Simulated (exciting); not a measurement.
## O K-edge absorption of KClO3, all-electron BSE

How far do the exchange and direct terms reshape the O K edge of KClO3?

Program: exciting sodium. Level of theory: X-ray absorption, core-level Bethe-Salpeter equation, exchange and statically screened direct term, Tamm-Dancoff, all-electron LAPW+lo PBEsol. Results are calculated unless marked as measured.

## (1) The structure

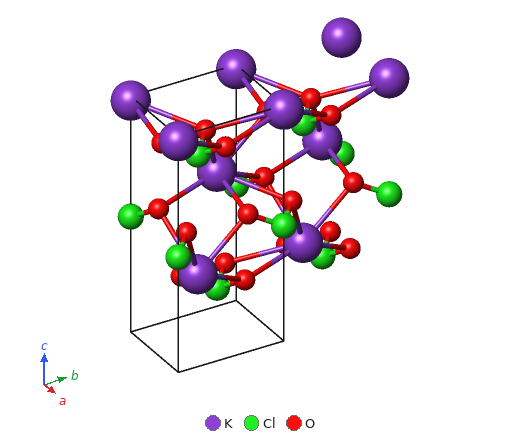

Start, viewed slightly off an axis; potassium purple, chlorine green, oxygen red. 1×2×1 cells are drawn. This picture shows the conventional cell, with its axes. Bonds to atoms that aren't drawn are left out. Some periodic images of atoms are drawn too.

Structure file:

```cif
data_structure
_symmetry_space_group_name_H-M 'P 1'
_symmetry_Int_Tables_number 1
_cell_length_a 4.5296
_cell_length_b 4.5296
_cell_length_c 4.5296
_cell_angle_alpha 80.015
_cell_angle_beta 80.015
_cell_angle_gamma 80.015
_cell_volume 89.15
loop_
_atom_site_label
_atom_site_type_symbol
_atom_site_fract_x
_atom_site_fract_y
_atom_site_fract_z
_atom_site_occupancy
K1 K 0.98146 0.98146 0.98146 1
Cl2 Cl 0.48914 0.48914 0.48914 1
O3 O 0.41275 0.41275 0.82886 1
O4 O 0.41275 0.82886 0.41275 1
O5 O 0.82886 0.41275 0.41275 1
```

Differences between curves are given as r.m.s. difference over r.m.s. height.

## (2) The self-consistent potential

The species files are the program's own, with muffin-tin radii set in the input.

Contents of input.xml:

```
<input>
  <title>KClO3</title>
  <structure speciespath="." autormt="false" epslat="1.0e-5">
    <crystal>
      <basevect>5.5028979691 3.1770996238 5.7351362421</basevect>
      <basevect>-5.5028979691 3.1770996238 5.7351362421</basevect>
      <basevect>0.0000000000 -6.3541992476 5.7351362421</basevect>
    </crystal>
    <species speciesfile="K.xml" rmt="2.100">
      <atom coord="0.9814630000 0.9814630000 0.9814630000"/>
    </species>
    <species speciesfile="Cl.xml" rmt="1.384">
      <atom coord="0.4891360000 0.4891360000 0.4891360000"/>
    </species>
    <species speciesfile="O.xml" rmt="1.384">
      <atom coord="0.4127520000 0.4127520000 0.8288610000"/>
      <atom coord="0.4127520000 0.8288610000 0.4127520000"/>
      <atom coord="0.8288610000 0.4127520000 0.4127520000"/>
    </species>
  </structure>
  <groundstate do="fromscratch" xctype="GGA_PBE_SOL" ngridk="3 3 3" rgkmax="7" gmaxvr="14" nempty="8" swidth="0.001" maxscl="100" epsengy="1e-5"/>
</input>
```

Run with:

```
> OMP_NUM_THREADS=1 mpirun -n 2 exciting
```

The log of the run:

```text
EXCITING SODIUM started
********************************************************************************
* Ground-state run starting from atomic densities                              *
********************************************************************************
+ Starting initialization                                                      +
 Lattice vectors (cartesian) :
      5.5028979691      3.1770996238      5.7351362421
     -5.5028979691      3.1770996238      5.7351362421
      0.0000000000     -6.3541992476      5.7351362421
 Reciprocal lattice vectors (cartesian) :
      0.5708978562      0.3296080310      0.3651866345
     -0.5708978562      0.3296080310      0.3651866345
     -0.0000000000     -0.6592160619      0.3651866345
 Unit cell volume                           :     601.6130986028
 Brillouin zone volume                      :       0.4123085319
 Species :    1 (K)
     parameters loaded from                 :    K.xml
     name                                   :    potassium
     nuclear charge                         :     -19.00000000
     electronic charge                      :      19.00000000
     atomic mass                            :   71271.84085000
     muffin-tin radius                      :       2.10000000
     # of radial points in muffin-tin       :     350
     atomic positions (lattice) :
       1 :   0.00000000  0.00000000  0.00000000
 Species :    2 (Cl)
     parameters loaded from                 :    Cl.xml
     name                                   :    chlorine
     nuclear charge                         :     -17.00000000
     electronic charge                      :      17.00000000
     atomic mass                            :   64626.31859000
     muffin-tin radius                      :       1.38400000
     # of radial points in muffin-tin       :     300
     atomic positions (lattice) :
       1 :   0.50767300  0.50767300  0.50767300
 Species :    3 (O)
     parameters loaded from                 :    O.xml
     name                                   :    oxygen
     nuclear charge                         :      -8.00000000
     electronic charge                      :       8.00000000
     atomic mass                            :   29165.12203000
     muffin-tin radius                      :       1.38400000
     # of radial points in muffin-tin       :     250
     atomic positions (lattice) :
       1 :   0.43128900  0.43128900  0.84739800
       2 :   0.43128900  0.84739800  0.43128900
       3 :   0.84739800  0.43128900  0.43128900
 Total number of atoms per unit cell        :       5
 Spin treatment                             :    spin-unpolarised
 Number of Bravais lattice symmetries       :      12
 Number of crystal symmetries               :       6
 k-point grid                               :       3    3    3
 Total number of k-points                   :      10
 k-point set is reduced with crystal symmetries
 R^MT_min * |G+k|_max (rgkmax)              :       7.00000000
 Species with R^MT_min                      :       2 (Cl)
 Maximum |G+k| for APW functions            :       5.05780347
 Maximum |G| for potential and density      :      14.00000000
 G-vector grid sizes                        :      40    40    40
 Total number of G-vectors                  :   27829
 Maximum angular momentum used for
     APW functions                          :       8
     computing H and O matrix elements      :       8
     potential and density                  :       8
     inner part of muffin-tin               :       2
 Total nuclear charge                       :     -60.00000000
 Total electronic charge                    :      60.00000000
 Total core charge                          :      26.00000000
 Total valence charge                       :      34.00000000
 Number of empty states                     :       8
 Total number of valence states             :      26
 Maximum Hamiltonian size                   :    1359
 Maximum number of plane-waves              :    1335
 Total number of local-orbitals             :      24
 Exchange-correlation type                  :      22
     PBEsol, Phys. Rev. Lett. 100, 136406 (2008)
     Generalised gradient approximation (GGA)
 Smearing scheme                            :    Gaussian
 Smearing width                             :       0.00100000
 Using multisecant Broyden potential mixing
+ Ending initialization                                                        +
********************************************************************************
* Groundstate module started                                                   *
********************************************************************************
 Output level for this task is set to normal
+ Self-consistent loop started                                                 +
 Density and potential initialised from atomic data
+ SCF iteration number :    1                                                  +
 Total energy                               :     -1287.64610892
 _______________________________________________________________
 Fermi energy                               :         0.10170477
 Kinetic energy                             :      1293.62839445
 Coulomb energy                             :     -2495.81772271
 Exchange energy                            :       -82.81859372
 Correlation energy                         :        -2.63818693
 DOS at Fermi energy (states/Ha/cell)       :         0.00000000
 Electron charges :
     core                                   :        26.00000000
     core leakage                           :         0.00654473
     valence                                :        34.00000000
     interstitial                           :        10.21866901
     charge in muffin-tin spheres :
                  atom     1     K          :        17.09486012
                  atom     2    Cl          :        12.06076668
                  atom     3     O          :         6.87523473
                  atom     4     O          :         6.87523473
                  atom     5     O          :         6.87523473
     total charge in muffin-tins            :        49.78133099
     total charge                           :        60.00000000
 Estimated fundamental gap                  :         0.22725295
        valence-band maximum at    9      0.6667  0.6667  0.3333
     conduction-band minimum at    1      0.0000  0.0000  0.0000
[... further iterations ...]
| Convergence targets achieved. Performing final SCF iteration                 +
 Total energy                               :     -1287.10596361
 _______________________________________________________________
 Fermi energy                               :         0.12870323
 Kinetic energy                             :      1292.50241891
 Coulomb energy                             :     -2494.62971039
 Exchange energy                            :       -82.33675144
 Correlation energy                         :        -2.64192069
 DOS at Fermi energy (states/Ha/cell)       :         0.00000000
 Electron charges :
     core                                   :        26.00000000
     core leakage                           :         0.00631319
     valence                                :        34.00000000
     interstitial                           :        10.98155966
     charge in muffin-tin spheres :
                  atom     1     K          :        17.12865424
                  atom     2    Cl          :        12.47718377
                  atom     3     O          :         6.47086745
                  atom     4     O          :         6.47086745
                  atom     5     O          :         6.47086745
     total charge in muffin-tins            :        49.01844034
     total charge                           :        60.00000000
 Estimated fundamental gap                  :         0.20497872
        valence-band maximum at    9      0.6667  0.6667  0.3333
     conduction-band minimum at    8      0.6667  0.3333  0.3333
+ Self-consistent loop stopped                                                 +
 STATE.OUT is written
********************************************************************************
* Groundstate module stopped                                                   *
********************************************************************************
 Total time spent (seconds)                 :       272.76
| EXCITING SODIUM stopped                                                      =
```

Run time: 4.6 min. Hardware: 2 MPI ranks of Arm Neoverse V1, shared host.

The mesh shows a gap of 5.58 eV. Core levels (Dirac, from the valence top):

```csv
atom,level,energy (eV)
K,1s1/2,-3508.9
K,2s1/2,-344.9
K,2p1/2,-273.9
K,2p3/2,-271.0
Cl,1s1/2,-2745.1
Cl,2s1/2,-249.8
Cl,2p1/2,-190.3
Cl,2p3/2,-188.6
O,1s1/2,-503.0
```

## (3) A richer basis for the empty states

Each species file gets more local orbitals, built from u and its energy derivative at 0.15 Ha and u at 0.9 Ha.

input.xml is that of step 2.

Contents of SPECIES.xml, added lines:

```
<lo l="L">  <!-- L = 0, 1, 2 -->
  <wf matchingOrder="0" trialEnergy="0.1500" searchE="false"/>
  <wf matchingOrder="1" trialEnergy="0.1500" searchE="false"/>
  <wf matchingOrder="0" trialEnergy="0.9000" searchE="false"/>
</lo>
```

Run with:

```
> OMP_NUM_THREADS=1 mpirun -n 2 exciting
```

The log of the run:

```text
EXCITING SODIUM started
********************************************************************************
* Ground-state run starting from atomic densities                              *
********************************************************************************
+ Starting initialization                                                      +
[... lattice and species ...]
 Spin treatment                             :    spin-unpolarised
 Number of Bravais lattice symmetries       :      12
[...]
valence-band maximum at    9      0.6667  0.6667  0.3333
     conduction-band minimum at    8      0.6667  0.3333  0.3333
+ Self-consistent loop stopped                                                 +
 STATE.OUT is written
********************************************************************************
* Groundstate module stopped                                                   *
********************************************************************************
 Total time spent (seconds)                 :       294.86
| EXCITING SODIUM stopped                                                      =
[key lines of the parts left out:]
Total energy                               :     -1287.10851254
Fermi energy                               :         0.12929143
```

Elapsed: 4.9 min, on 2 MPI ranks.

Against the first ground state the total energy moves by -14 meV an atom and the gap by 0.00 eV.

[end of part 1 of 3]

[Banner, clock and machine lines of the logs are left out without a mark of their own.]

[Logs are printed without paths, hosts, clocks, repeated set-up lines and the standing remarks that a program may print on its own settings, such as how far it seeks lower states.]

[Hosts, paths, dates, database ids (printed as entryN), source tags and the programs' standing remarks are cut or masked in the printed files.]
